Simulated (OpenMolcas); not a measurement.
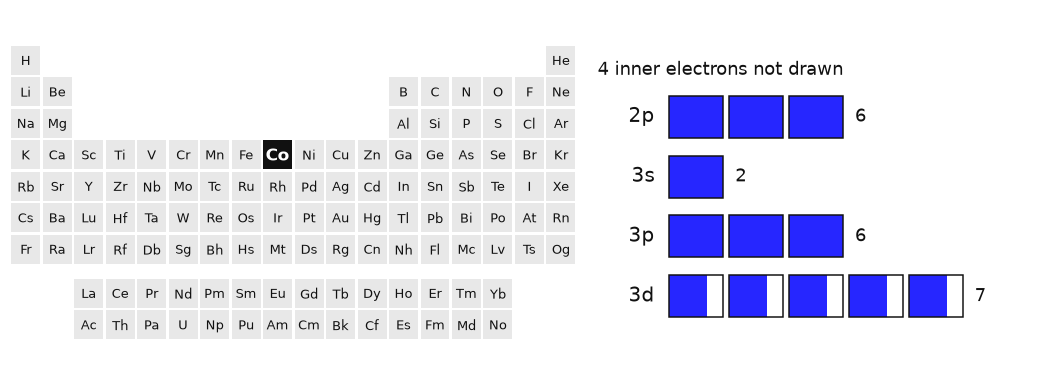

Figure 1. Left, the place of cobalt in the periodic table; right, the outer shells of the leading configuration of the lowest level: a box for each of the 2l + 1 orbitals, shaded by the share of the shell that is filled, with the electron count at the right.

## Multiconfigurational calculation for Co²⁺ (part 1 of 2)

- system: Co²⁺, among 4 point charges of −2.4 e at 1.78 Å, tetrahedron (Td), whose field is part of the energies.
- method: state-averaged CASSCF, active space 7 electrons in the shell 3d, basis ANO-RCC-VTZP, DKH2 scalar Hamiltonian, spin-orbit coupling by RASSI with atomic mean-field integrals (OpenMolcas)

Input file:
```
&GATEWAY
Coord
1

Co 0.0 0.0 0.0
Basis=ANO-RCC-VTZP
Group=NoSym
NoMove
AngMom=0.0 0.0 0.0
AMFI
XField
4 Angstrom 0
1.027683 1.027683 1.027683 -2.400000
1.027683 -1.027683 -1.027683 -2.400000
-1.027683 1.027683 -1.027683 -2.400000
-1.027683 -1.027683 1.027683 -2.400000
&SEWARD
&RASSCF
FileOrb=start.orb
Symmetry=1
Spin=4
nActEl=7 0 0
Inactive=9
Ras2=5
CIRoot=10 10 1
SDav=10
CIMx=300
Iter=120 100
PrWF=0.3
OrbListing=Nothing
MaxOrb=0
SupSym
1
15 10 11 12 13 14 27 28 29 30 31 32 33 34 35 36
>>> COPY $Project.JobIph JOB001
&RASSCF
FileOrb=start.orb
Symmetry=1
Spin=2
nActEl=7 0 0
Inactive=9
Ras2=5
CIRoot=40 40 1
SDav=40
CIMx=300
Iter=120 100
PrWF=0.3
OrbListing=Nothing
MaxOrb=0
SupSym
1
15 10 11 12 13 14 27 28 29 30 31 32 33 34 35 36
>>> COPY $Project.JobIph JOB002
&RASSI
NrOfJobIphs=2 10 40
1 2 3 4 5 6 7 8 9 10
1 2 3 4 5 6 7 8 9 10 11 12 13 14 15 16 17 18 19 20 21 22 23 24 25 26 27
28 29 30 31 32 33 34 35 36 37 38 39 40
IphNames
JOB001
JOB002
EJob
SpinOrbit
DIPRint=1.0
SOCoupling=1000.0
Subsets=2
Property=9
'ANGMOM' 1 'ANGMOM' 2 'ANGMOM' 3 'MLTPL  1' 1 'MLTPL  1' 2 'MLTPL  1' 3
'AMFI' 1 'AMFI' 2 'AMFI' 3
SOProperty=3
'ANGMOM' 1 'ANGMOM' 2 'ANGMOM' 3
```

The file start.orb holds starting orbitals from an earlier step. A driver script formed the levels outside the program, from RASSI's spin-orbit matrix and the active-space energies, averaged over the components of each term or state.

Hardware: 1 thread of Arm Neoverse V2, 24 GiB of memory available, shared host.

Run as:
```bash
OMP_NUM_THREADS=1 MOLCAS_MEM=1689 MOLCAS_PROJECT=a pymolcas a.inp > a.log  # once for each step of the input, in one work folder
```

Log (extracts):
```
--- SEWARD ---
Basis set label: CO.ANO-RCC...6S5P3D2F1G.

      Electronic valence basis set:
      ------------------
      Associated Effective Charge  27.000000 au
      Associated Actual Charge     27.000000 au
      Nuclear Model: Point charge

      Shell  nPrim  nBasis  Cartesian Spherical Contaminant
         s      21       6        X
         p      15       5        X
         d      10       3                 X
         f       6       2                 X
         g       4       1                 X
                  Relativistic Douglas-Kroll-Hess integrals:
                    - DKH order of Hamiltonian: 2
                    - DKH order of Properties : 0
                  Atomic mean-field integrals
--- RASSCF ---
Wave function specifications:
      -----------------------------

      Number of closed shell electrons          18
      Number of electrons in active shells       7
      Max number of holes in RAS1 space          0
      Max nr of electrons in RAS3 space          0
      Number of inactive orbitals                9
      Number of active orbitals                  5
      Number of secondary orbitals              45
      Spin quantum number                      1.5
      State symmetry                             1
Orbital specifications:
      -----------------------

      Symmetry species                           1
                                                 a
      Frozen orbitals                            0
      Inactive orbitals                          9
      Active orbitals                            5
      RAS1 orbitals                              0
      RAS2 orbitals                              5
      RAS3 orbitals                              0
      Secondary orbitals                        45
      Deleted orbitals                           0
      Number of basis functions                 59
      Number of CSFs                            10
      Number of root(s) required                10
      Iter CI   SX   CI       RASSCF       Energy    max ROT     max BLB   max BLB  Level Ln srch  Step   QN
          iter iter root      energy       change     param      element    value   shift minimum  type update
 Nr of preliminary CI iterations:   1
      Total energies have been shifted. Add                -1000.00 au
        1   1   12    0  -396.65459918    0.00E+00  -7.14E-02   11  28 1  2.21E-01*  0.28   0.00    SX    NO
        2   1   12    0  -396.68929248   -3.47E-02*  6.83E-02    9  23 1  1.83E-01*  0.50   0.00    SX    NO
        3   1   12    0  -396.70794831   -1.87E-02*  3.82E-02    8  22 1 -1.16E-01*  0.31   0.00    SX    NO
        4   1   11    0  -396.71781391   -9.87E-03*  8.16E-02    9  23 1  7.33E-02*  0.40   0.00    SX    NO
        5   1   12    0  -396.72354434   -5.73E-03*  1.56E-02    8  22 1 -8.51E-02*  0.25   0.64    QN   YES
        6   1   11    0  -396.73015025   -6.61E-03* -4.98E-02   10  27 1  2.16E-02*  0.29   1.44    QN   YES
        7   1   11    0  -396.73343006   -3.28E-03*  2.89E-02   13  30 1  7.06E-03*  0.27   1.64    LS   YES
        8   1   11    0  -396.73405181   -6.22E-04* -1.14E-02    7  21 1  9.84E-03*  0.25   1.07    QN   YES
        9   1   10    0  -396.73438802   -3.36E-04* -6.44E-03   12  29 1 -3.65E-03*  0.25   1.58    LS   YES
       10   1   10    0  -396.73444109   -5.31E-05*  3.80E-03    5  23 1  2.57E-03*  0.25   1.02    QN   YES
       11   1    9    0  -396.73445416   -1.31E-05* -3.97E-04    9  26 1  6.36E-04*  0.25   1.04    QN   YES
       12   1    7    0  -396.73445468   -5.19E-07*  9.56E-05   14  31 1  1.56E-04*  0.25   1.19    QN   YES
       13   1    7    0  -396.73445471   -3.34E-08* -1.11E-05    7  24 1 -3.09E-05   0.25   1.13    QN   YES
       14   1    4    0  -396.73445471   -1.09E-09   8.86E-07    9  26 1 -5.56E-06   0.25   1.10    QN   YES
      Convergence after 14 iterations
       15   1    4    0  -396.73445471   -2.11E-11   8.86E-07    9  40 1  3.07E-07   0.25   1.10    QN   YES
      Natural orbitals and occupation numbers for root  1
      sym 1:   1.000000   1.000000   2.000000   1.000000   2.000000
      Natural orbitals and occupation numbers for root  2
      sym 1:   1.999524   1.000000   1.999524   1.000476   1.000476
      Natural orbitals and occupation numbers for root  3
      sym 1:   1.000000   1.212006   1.212006   1.787994   1.787994
::    RASSCF root number  1 Total energy:  -1396.78750114
::    RASSCF root number  2 Total energy:  -1396.76714255
::    RASSCF root number  3 Total energy:  -1396.76714255
::    RASSCF root number  4 Total energy:  -1396.76714255
::    RASSCF root number  5 Total energy:  -1396.74162270
::    RASSCF root number  6 Total energy:  -1396.74162270
::    RASSCF root number  7 Total energy:  -1396.74162270
::    RASSCF root number  8 Total energy:  -1396.67691674
::    RASSCF root number  9 Total energy:  -1396.67691674
::    RASSCF root number 10 Total energy:  -1396.67691674
--- RASSCF ---
Wave function specifications:
      -----------------------------

      Number of closed shell electrons          18
      Number of electrons in active shells       7
      Max number of holes in RAS1 space          0
      Max nr of electrons in RAS3 space          0
      Number of inactive orbitals                9
      Number of active orbitals                  5
      Number of secondary orbitals              45
      Spin quantum number                      0.5
      State symmetry                             1
Orbital specifications:
      -----------------------

      Symmetry species                           1
                                                 a
      Frozen orbitals                            0
      Inactive orbitals                          9
      Active orbitals                            5
      RAS1 orbitals                              0
      RAS2 orbitals                              5
      RAS3 orbitals                              0
      Secondary orbitals                        45
      Deleted orbitals                           0
      Number of basis functions                 59
      Number of CSFs                            40
      Number of root(s) required                40
      Iter CI   SX   CI       RASSCF       Energy    max ROT     max BLB   max BLB  Level Ln srch  Step   QN
          iter iter root      energy       change     param      element    value   shift minimum  type update
 Nr of preliminary CI iterations:   1
      Total energies have been shifted. Add                -1000.00 au
        1   1    7    0  -396.61956016    0.00E+00  -2.14E-02   10  27 1 -1.37E-02*  0.26   0.00    SX    NO
        2   1   12    0  -396.61945977    1.00E-04* -2.46E-02    7  21 1 -2.67E-02*  0.22   0.00    SX    NO
        3   1   11    0  -396.61878795    6.72E-04*  3.48E-02    7  21 1  3.36E-02*  0.27   0.00    SX    NO
        4   1   13    0  -396.61761411    1.17E-03*  5.12E-02    7  21 1 -4.82E-02*  0.20   0.00    SX    NO
        5   1   12    0  -396.61476450    2.85E-03* -3.93E-02    7  21 1  6.94E-02*  0.30   0.40    SX   YES
        6   1   12    0  -396.61936661   -4.60E-03* -1.06E-02    7  21 1 -2.75E-02*  0.22   0.74    QN   YES
        7   1    9    0  -396.62006431   -6.98E-04*  2.08E-03   14  31 1 -9.86E-04*  0.24   0.95    QN   YES
        8   1    9    0  -396.62007105   -6.75E-06*  7.68E-04    7  18 1  2.14E-04*  0.24   1.27    QN   YES
        9   1    7    0  -396.62007173   -6.79E-07* -8.79E-05   10  27 1  1.16E-04*  0.24   1.15    QN   YES
       10   1    7    0  -396.62007178   -4.23E-08*  3.11E-05   10  27 1  2.63E-05   0.24   1.27    QN   YES
       11   1    5    0  -396.62007178   -5.31E-09  -1.74E-05   10  32 1  6.32E-06   0.24   1.26    QN   YES
      Convergence after 11 iterations
       12   1    5    0  -396.62007178   -7.33E-10  -1.74E-05   10  27 1 -3.60E-06   0.24   1.26    QN   YES
      Natural orbitals and occupation numbers for root  1
      sym 1:   1.785066   1.165322   1.165314   1.802204   1.082095
      Natural orbitals and occupation numbers for root  2
      sym 1:   1.085399   1.797938   1.169595   1.166572   1.780496
      Natural orbitals and occupation numbers for root  3
      sym 1:   1.085395   1.797943   1.169582   1.166579   1.780501
::    RASSCF root number  1 Total energy:  -1396.68715673
::    RASSCF root number  2 Total energy:  -1396.68715671
::    RASSCF root number  3 Total energy:  -1396.68715671
::    RASSCF root number  4 Total energy:  -1396.68107538
::    RASSCF root number  5 Total energy:  -1396.68107536
::    RASSCF root number  6 Total energy:  -1396.68063276
::    RASSCF root number  7 Total energy:  -1396.68063275
::    RASSCF root number  8 Total energy:  -1396.68063275
::    RASSCF root number  9 Total energy:  -1396.67928557
::    RASSCF root number 10 Total energy:  -1396.66423392
::    RASSCF root number 11 Total energy:  -1396.66423390
::    RASSCF root number 12 Total energy:  -1396.66423390
::    RASSCF root number 13 Total energy:  -1396.65467586
::    RASSCF root number 14 Total energy:  -1396.65467581
::    RASSCF root number 15 Total energy:  -1396.65467580
::    RASSCF root number 16 Total energy:  -1396.65194194
::    RASSCF root number 17 Total energy:  -1396.65194194
::    RASSCF root number 18 Total energy:  -1396.65194193
::    RASSCF root number 19 Total energy:  -1396.64723146
::    RASSCF root number 20 Total energy:  -1396.64723144
::    RASSCF root number 21 Total energy:  -1396.64519278
::    RASSCF root number 22 Total energy:  -1396.64519271
::    RASSCF root number 23 Total energy:  -1396.64519271
::    RASSCF root number 24 Total energy:  -1396.63814109
::    RASSCF root number 25 Total energy:  -1396.63814109
::    RASSCF root number 26 Total energy:  -1396.63814108
::    RASSCF root number 27 Total energy:  -1396.60163670
::    RASSCF root number 28 Total energy:  -1396.60163660
::    RASSCF root number 29 Total energy:  -1396.58178019
::    RASSCF root number 30 Total energy:  -1396.57592612
```

(Continued in part 2.) Outcome of the run: converged.

Time and hardware: the OpenMolcas run behind this took 12 s (wall time) on one thread of Arm Neoverse V2. The machine was shared, so the time is rough.
